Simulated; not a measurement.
# Relaxation around N on the S site in Li₉S₃N

N on the S site in Li₉S₃N, a crystal with space group Pm3̄m: charge state −1, in a supercell of 104 atoms. The atoms were relaxed with PBEsol.

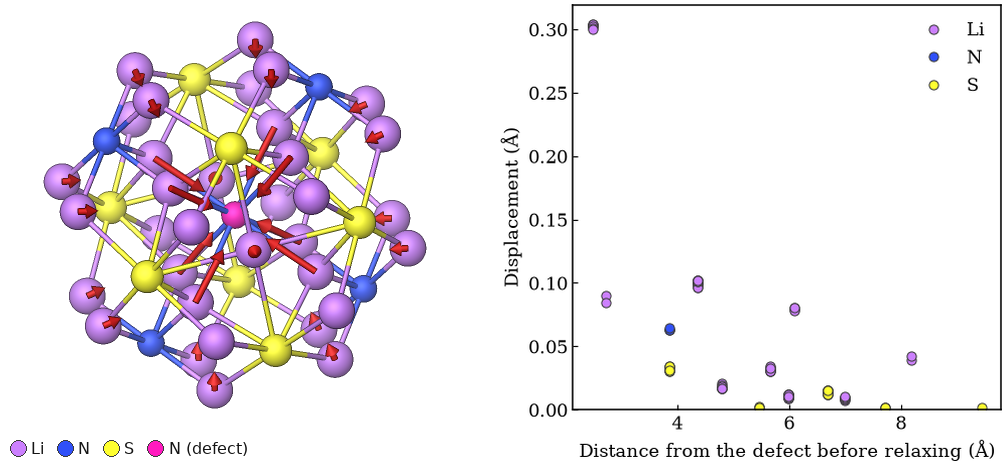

Left: the surroundings of the defect before relaxing, with arrows 5 times as long as the displacements. Right: how far each other atom moves.

The nearest neighbours of the N atom are ten Li. Some of them move toward it and others away: Li from 2.48–2.73 Å to 2.18–2.82 Å. The largest displacement of another atom is 0.30 Å; beyond 5.5 Å, half the shortest distance between a defect and its periodic image, no atom moves by more than 0.09 Å.

Measured cost: 2.1 min on 4 threads of Arm Neoverse V1, shared host (relaxation of atoms, PBEsol, Li72S23N9, 104 atoms, charge -1, k-mesh 1×1×1, cutoff 420 eV).
